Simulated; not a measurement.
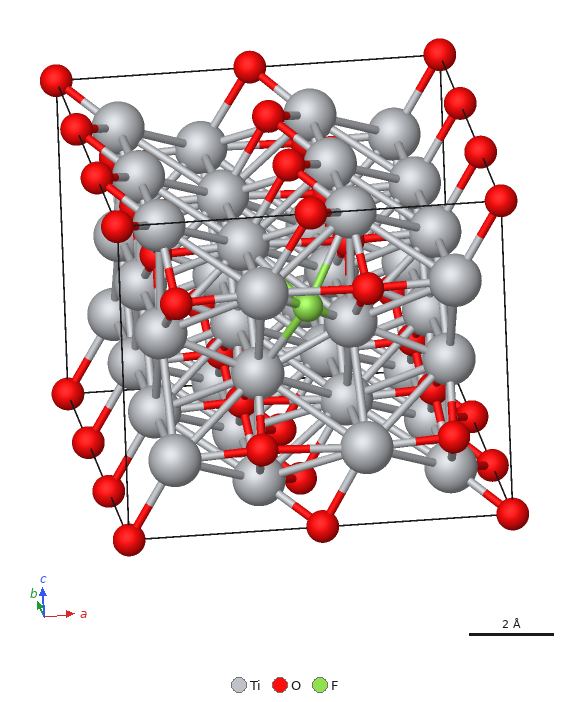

*The starting structure (ball-and-stick view of the cell of the calculation, seen at an oblique angle). An atom can appear more than once, as a periodic image.*

**Run report: Ti₃₆O₁₈F, geometry relaxation (part 1 of 4)**

System: Ti₃₆O₁₈F (defect cell, 55 atoms in the cell).
Method: DFT PBE, scalar-relativistic, plane waves, PAW, spin-polarised.

The structure derives from a Materials Project entry.

The input:
```yaml
crystal:
  lattice:
    - [9.299102, 0.0, 0.0]
    - [0.0, 8.81314, 0.0]
    - [-0.284697, 0.0, 8.198192]
  atoms:
    - { symbol: Ti, position: [0.3679, 0.166667, 0.084537] }
    - { symbol: Ti, position: [0.3679, 0.5, 0.084537] }
    - { symbol: Ti, position: [0.3679, 0.833333, 0.084537] }
    - { symbol: Ti, position: [0.8679, 0.166667, 0.084537] }
    - { symbol: Ti, position: [0.8679, 0.5, 0.084537] }
    - { symbol: Ti, position: [0.8679, 0.833333, 0.084537] }
    - { symbol: Ti, position: [0.126597, 0.166667, 0.572219] }
    - { symbol: Ti, position: [0.126597, 0.5, 0.572219] }
    - { symbol: Ti, position: [0.126597, 0.833333, 0.572219] }
    - { symbol: Ti, position: [0.6219005909, 0.1644081144, 0.5695187804], spin: 0.5 }
    - { symbol: Ti, position: [0.626597, 0.5, 0.572219] }
    - { symbol: Ti, position: [0.625980443, 0.8290203746, 0.5611892967] }
    - { symbol: Ti, position: [0.1321, 0.166667, 0.915463] }
    - { symbol: Ti, position: [0.1321, 0.5, 0.915463] }
    - { symbol: Ti, position: [0.1321, 0.833333, 0.915463] }
    - { symbol: Ti, position: [0.6305277508, 0.1659381766, 0.917305361] }
    - { symbol: Ti, position: [0.6321, 0.5, 0.915463] }
    - { symbol: Ti, position: [0.6321, 0.833333, 0.915463] }
    - { symbol: Ti, position: [0.374467243, 0.1636654249, 0.4250561976] }
    - { symbol: Ti, position: [0.373403, 0.5, 0.427781] }
    - { symbol: Ti, position: [0.3797325377, 0.8286757457, 0.4292470046] }
    - { symbol: Ti, position: [0.873403, 0.166667, 0.427781] }
    - { symbol: Ti, position: [0.873403, 0.5, 0.427781] }
    - { symbol: Ti, position: [0.873403, 0.833333, 0.427781] }
    - { symbol: Ti, position: [0.3700641552, 0.0038243262, 0.7539816548], spin: 0.5 }
    - { symbol: Ti, position: [0.3722514705, 0.3293413358, 0.7586389667] }
    - { symbol: Ti, position: [0.37291, 0.666667, 0.756749] }
    - { symbol: Ti, position: [0.87291, 0.0, 0.756749] }
    - { symbol: Ti, position: [0.87291, 0.333333, 0.756749] }
    - { symbol: Ti, position: [0.87291, 0.666667, 0.756749] }
    - { symbol: Ti, position: [0.12709, 0.0, 0.243251] }
    - { symbol: Ti, position: [0.12709, 0.333333, 0.243251] }
    - { symbol: Ti, position: [0.12709, 0.666667, 0.243251] }
    - { symbol: Ti, position: [0.62709, 0.0, 0.243251] }
    - { symbol: Ti, position: [0.62709, 0.333333, 0.243251] }
    - { symbol: Ti, position: [0.62709, 0.666667, 0.243251] }
    - { symbol: O, position: [0.354286, 0.0, 0.257952] }
    - { symbol: O, position: [0.354286, 0.333333, 0.257952] }
    - { symbol: O, position: [0.354286, 0.666667, 0.257952] }
    - { symbol: O, position: [0.854286, 0.0, 0.257952] }
    - { symbol: O, position: [0.854286, 0.333333, 0.257952] }
    - { symbol: O, position: [0.854286, 0.666667, 0.257952] }
    - { symbol: O, position: [0.145714, 0.0, 0.742048] }
    - { symbol: O, position: [0.145714, 0.333333, 0.742048] }
    - { symbol: O, position: [0.145714, 0.666667, 0.742048] }
    - { symbol: O, position: [0.6455963429, 0.0030321923, 0.7478219239], spin: 0.5 }
    - { symbol: O, position: [0.6474454123, 0.3352600899, 0.7462269738] }
    - { symbol: O, position: [0.645714, 0.666667, 0.742048] }
    - { symbol: O, position: [0.0, 0.0, 0.0] }
    - { symbol: O, position: [0.0, 0.333333, 0.0] }
    - { symbol: O, position: [0.0, 0.666667, 0.0] }
    - { symbol: O, position: [0.5042711534, -0.0028074767, 0.0028157232] }
    - { symbol: O, position: [0.5, 0.333333, 0.0] }
    - { symbol: O, position: [0.5, 0.666667, 0.0] }
    - { symbol: F, position: [0.4987246143, 0.0781905397, 0.6673777199], spin: 0.5 }
magnetization:
  spin_polarized: true
basis:
  ecutwfc: 420
  fft_grid_basis: typed
kpoints:
  mp_grid: { grid: [1, 2, 2] }
hamiltonian:
  xc: pbe
  pseudopotentials: { kind: paw }
scf:
  occupations: { method: gaussian, width: 0.05 }
output:
  forces: true
  stress: false
  eigenvalues: false
  bader: false
  write_density: false
  volumetric_format: npy
  populations: true
relax:
  adjacent_minimum: "off"
  max_steps: 30
  f_tol: 0.05
```

Machine: 8 threads of Arm Neoverse V1, 24 GiB of memory available, shared host.

Run as:
```bash
dft run input.yaml --threads 8 --pin off --max-ram 16384MiB --backend cpu --events-out ev --progress --plain --runs-dir out
```

Log:
```
settings of this run that can trade accuracy for cost: output.eigenvalues: false. Do not mix this run's numbers with those of runs without the same settings; the input reference describes each key
Engine: dft, aarch64-unknown-linux-gnu
Pseudopotentials: kind: paw
Pseudopotential: Ti, paw, valence charge 12, recommended cutoff 420 eV (normal), Ti.paw
Pseudopotential: O, paw, valence charge 6, recommended cutoff 420 eV (normal), O.paw
Pseudopotential: F, paw, valence charge 7, recommended cutoff 420 eV (normal), F.paw
Functional definition: PBE
  parameter kappa = 0.804
  parameter beta = 0.06672455060314922
  exchange = pbe_x(kappa = kappa, mu = beta*pi^2/3)
  correlation = pbe_c(beta = beta)
Crystal: 55 atoms, lattice volume = 671.877 Å³
Basis set: ecut = 420 eV, 13157 PW (Γ), exchange–correlation on 128×120×120 points (8 copies of the dense FFT grid, shifted against one another)
Bands: 330, of which v1, the nominal top of the filled ones, is band 274 counted from 1 (273 counted from 0)
Symmetry: 1 space group operations
Space group: P1 (ITA 1), of the structure as read, at distance tolerance 8.8e-5 Å
Magnetic group: BNS 1.1 (UNI 1), of the structure as read, at distance tolerance 8.8e-5 Å
k-points: 4
Non-local potential: Ti, projectors of the file, l = 0: 3, l = 1: 2, l = 2: 3, l = 3: 1
Non-local potential: O, projectors of the file, l = 0: 2, l = 1: 2, l = 2: 1
Non-local potential: F, projectors of the file, l = 0: 2, l = 1: 2, l = 2: 1
PAW form: soft (Blöchl's): semilocal exchange-correlation on the pseudo side does not see the compensation charge
PAW one-centre angular grid: Ti, 590 points (default); XC on 64 Gauss nodes
PAW one-centre angular grid: O, 110 points (default); XC on 64 Gauss nodes
PAW one-centre angular grid: F, 110 points (default); XC on 64 Gauss nodes
Initial density: superposition of atomic densities (chi_scale 0.1, normalization cell, long waves 9 % of neutral atoms (reshape's long-wave potential 1.09 eV rms, cloud 2.26 Å wide))
Starting moments: Σ|m| = 2 μB on 4 of 55 sites
Initial wavefunctions: pseudopotential atomic-orbital guess
Functional: x = pbe(κ = 0.804, μ = 0.2195149727645171), c = pbe(β = 0.06672455060314922)
SCF iter   1: F=—  HF=-101146.119810 eV  |F-HF|=—  |Δ(HF+E_count)|=         —  Δρ=1.26e-1 (↑1.26e-1 ↓1.18e-1)  dr2=1.52e3  dr2_m=5.30e-1  M=0.467 μB ∫|m|=0.738 μB  β_m=0.30  ethr=3.10e-3  ⟨swp⟩=7.9  Hψ=11240  notcnv=0  defer=3
Mixer restart at iter 1: flushing history
preconditioner: auto → Kerker (q_TF=auto, 2.636 Å⁻¹)  [metal: Δε(μ)=0.014 eV  Ē_g=6.375 eV  σ=0.050 eV  W_gap=0.16  n_scr=212 (ndim 8)  ℏωp=23.1 eV  f_vac=0.000  D(μ)=40.58/eV (n_scr^D=412)]
spin=Collinear: Kerker preconditioning applied to the charge; magnetization (m = ρ↑ − ρ↓) channel mixes plain (no charge-response kernel on spin).
SCF iter   2: F=—  HF=-101079.791103 eV  |F-HF|=—  |Δ(HF+E_count)|=    6.63e1  Δρ=4.50e-2 (↑4.50e-2 ↓4.02e-2)  dr2=1.97e2  dr2_m=2.47e-1  M=0.272 μB ∫|m|=0.682 μB  β_m=0.32  ethr=3.10e-3  ⟨swp⟩=6.0  Hψ=7179  notcnv=0  defer=342
SCF iter   3: F=—  HF=-101061.326037 eV  |F-HF|=—  |Δ(HF+E_count)|=    1.85e1  Δρ=2.69e-2 (↑2.69e-2 ↓2.59e-2)  dr2=1.07e2  dr2_m=1.25e-1  M=0.269 μB ∫|m|=0.574 μB  β_m=0.39  ethr=3.10e-3  ⟨swp⟩=7.1  Hψ=5760  notcnv=0  defer=355
SCF iter   4: F=—  HF=-101053.131463 eV  |F-HF|=—  |Δ(HF+E_count)|=    8.19e0  Δρ=1.84e-2 (↑1.68e-2 ↓1.84e-2)  dr2=3.32e1  dr2_m=4.61e-2  M=0.155 μB ∫|m|=0.376 μB  β_m=0.45  ethr=3.10e-3  ⟨swp⟩=6.8  Hψ=4980  notcnv=0  defer=359
SCF iter   5: F=—  HF=-101051.956158 eV  |F-HF|=—  |Δ(HF+E_count)|=    1.18e0  Δρ=1.13e-2 (↑1.10e-2 ↓1.13e-2)  dr2=5.73e0  dr2_m=3.28e-3  M=0.036 μB ∫|m|=0.203 μB  β_m=0.46  ethr=3.10e-3  ⟨swp⟩=7.1  Hψ=5982  notcnv=0  defer=362
SCF iter   6: F=—  HF=-101051.705861 eV  |F-HF|=—  |Δ(HF+E_count)|=   2.50e-1  Δρ=5.98e-3 (↑5.92e-3 ↓5.98e-3)  dr2=2.03e0  dr2_m=9.68e-4  M=0.011 μB ∫|m|=0.137 μB  β_m=0.49  ethr=1.05e-3  ⟨swp⟩=5.1  Hψ=4036  notcnv=0  defer=364
SCF iter   7: F=—  HF=-101051.531396 eV  |F-HF|=—  |Δ(HF+E_count)|=         —  Δρ=3.35e-3 (↑3.30e-3 ↓3.35e-3)  dr2=6.71e-1  dr2_m=3.60e-4  M=0.008 μB ∫|m|=0.108 μB  β_m=0.49  ethr=3.71e-4  ⟨swp⟩=6.1  Hψ=3454  notcnv=0  defer=366
SCF iter   8: F=—  HF=-101051.493562 eV  |F-HF|=—  |Δ(HF+E_count)|=   3.78e-2  Δρ=2.06e-3 (↑2.05e-3 ↓2.06e-3)  dr2=2.12e-1  dr2_m=1.24e-4  M=0.003 μB ∫|m|=0.083 μB  β_m=0.49  ethr=1.23e-4  ⟨swp⟩=3.9  Hψ=3364  notcnv=0  defer=362
SCF iter   9: F=—  HF=-101051.505353 eV  |F-HF|=—  |Δ(HF+E_count)|=   1.18e-2  Δρ=1.38e-3 (↑1.38e-3 ↓1.38e-3)  dr2=1.12e-1  dr2_m=5.66e-5  M=0.001 μB ∫|m|=0.070 μB  β_m=0.50  ethr=3.87e-5  ⟨swp⟩=2.4  Hψ=3192  notcnv=0  defer=358
SCF iter  10: F=—  HF=-101051.512660 eV  |F-HF|=—  |Δ(HF+E_count)|=   7.31e-3  Δρ=8.58e-4 (↑8.58e-4 ↓8.58e-4)  dr2=5.32e-2  dr2_m=2.59e-5  M=-0.001 μB ∫|m|=0.050 μB  β_m=0.44  ethr=2.04e-5  ⟨swp⟩=2.0  Hψ=3105  notcnv=0  defer=358
SCF iter  11: F=—  HF=-101051.511567 eV  |F-HF|=—  |Δ(HF+E_count)|=   1.09e-3  Δρ=2.86e-4 (↑2.86e-4 ↓2.73e-4)  dr2=2.84e-3  dr2_m=1.81e-5  M=-0.003 μB ∫|m|=0.038 μB  β_m=0.57  ethr=9.72e-6  ⟨swp⟩=2.0  Hψ=2994  notcnv=0  defer=358
SCF iter  12: F=—  HF=-101051.511863 eV  |F-HF|=—  |Δ(HF+E_count)|=   2.96e-4  Δρ=2.03e-4 (↑2.03e-4 ↓2.02e-4)  dr2=2.28e-3  dr2_m=8.54e-6  M=-0.003 μB ∫|m|=0.023 μB  β_m=0.50  ethr=5.19e-7  ⟨swp⟩=2.5  Hψ=3545  notcnv=0  defer=358
SCF iter  13: F=—  HF=-101051.511700 eV  |F-HF|=—  |Δ(HF+E_count)|=   1.63e-4  Δρ=9.57e-5 (↑8.00e-5 ↓9.57e-5)  dr2=3.24e-4  dr2_m=5.04e-6  M=-0.003 μB ∫|m|=0.018 μB  β_m=0.56  ethr=4.17e-7  ⟨swp⟩=2.0  Hψ=3039  notcnv=0  defer=358
SCF iter  14: F=—  HF=-101051.511769 eV  |F-HF|=—  |Δ(HF+E_count)|=   6.88e-5  Δρ=7.58e-5 (↑6.94e-5 ↓7.58e-5)  dr2=3.13e-4  dr2_m=1.51e-6  M=-0.002 μB ∫|m|=0.012 μB  β_m=0.49  ethr=5.92e-8  ⟨swp⟩=2.0  Hψ=3521  notcnv=0  defer=358
SCF iter  15: F=—  HF=-101051.511760 eV  |F-HF|=—  |Δ(HF+E_count)|=   9.51e-6  Δρ=3.11e-5 (↑2.91e-5 ↓3.11e-5)  dr2=4.40e-5  dr2_m=6.42e-7  M=-0.002 μB ∫|m|=0.009 μB  β_m=0.52  ethr=5.72e-8  ⟨swp⟩=2.0  Hψ=3043  notcnv=0  defer=358
SCF iter  16: F=-101051.511723 eV  HF=-101051.511759 eV  |F-HF|=3.63e-5  |Δ(HF+E_count)|=   4.62e-7  Δρ=3.27e-5 (↑3.27e-5 ↓2.75e-5)  dr2=4.09e-5  dr2_m=2.60e-7  M=-0.001 μB ∫|m|=0.007 μB  ethr=8.05e-9  ⟨swp⟩=2.4  Hψ=6326  notcnv=0
WARN: the starting moments were not kept: the SCF closed with an absolute magnetisation of 6.9e-3 μB, where they sum to 2 μB in size (4 sites). That is at most 0.1 of that sum. Measured as dr2_m measures the in/out step, that magnetisation stands 9.9e-7 eV from none, at or under the dr2_threshold of 6.3e-5 eV: it is no larger than a step whose dr2_m would equal this threshold. The system may hold no moment; this SCF shows only that its start led to no more than that. To try another start: raise the starting moments (crystal.atoms[].spin, magnetization.per_species, magnetization.initial_magnetization, or on a non-collinear deck that types none of these the spinor_matrix: blocks that start its atoms; where the total moment is fixed, keep their sum and leave initial_magnetization as it is; typed ones take the place of any that the run laid by itself, positive ones on a crystal's lanthanoids without a Hubbard term where scf.initial_density.shell_occupations: [] is typed) or, if the notice of its spin-set hold's release reads "site moments contracting" or "site moments show no strong build", lengthen the hold (scf.mixing.spin_hold: { on: { confirm: 4 } }). Each may lead to a state that holds a moment. A second SCF, from the converged charge density, with the starting moments and any scf.initial_density.shell_occupations laid on it anew, would have followed, and was not run: the deck does not ask for one (magnetization.retry_lost_moments is false, the default). To let it run, set magnetization.retry_lost_moments: true and run the deck again, where that key's refused combinations let it; where memory then withholds it, that run's warning says so.
SCF 1 converged in 16 iterations: F = -101051.511723 eV  dr2 = 4.09e-5
  greatest PAW one-centre occupation: 0.999 electrons in one spin orbital (limit 2), on the Ti atom at site 24 (counted from 0), in its partial waves of l = 0
relax step   1: F+E_penalty+E_count = -101051.51172297 eV  Δ(F+E_penalty+E_count) = +0.000e0 eV  max|allowed force component| = 1.223e1 eV/Å  Δτ_max = 0.0000 Å  (16 SCF iters, dr2 threshold 6.25e-5 eV, accepted)
Initial density: handed on by an earlier stage of this run
Starting moments: Σ|m| = 2 μB on 4 of 55 sites; this step starts from the density that it was given
Initial wavefunctions: those handed on with the density
iter 1 solved again at ethr=1.08e-3 eV; its pass at ethr=3.10e-3 eV (dr2=5.92e0 eV) is discarded
```

The run behind this (55 atoms in its input) needed 8.9 min of wall time on 8 threads of Arm Neoverse V1. The machine was shared, so the time is rough. The program was a development build.
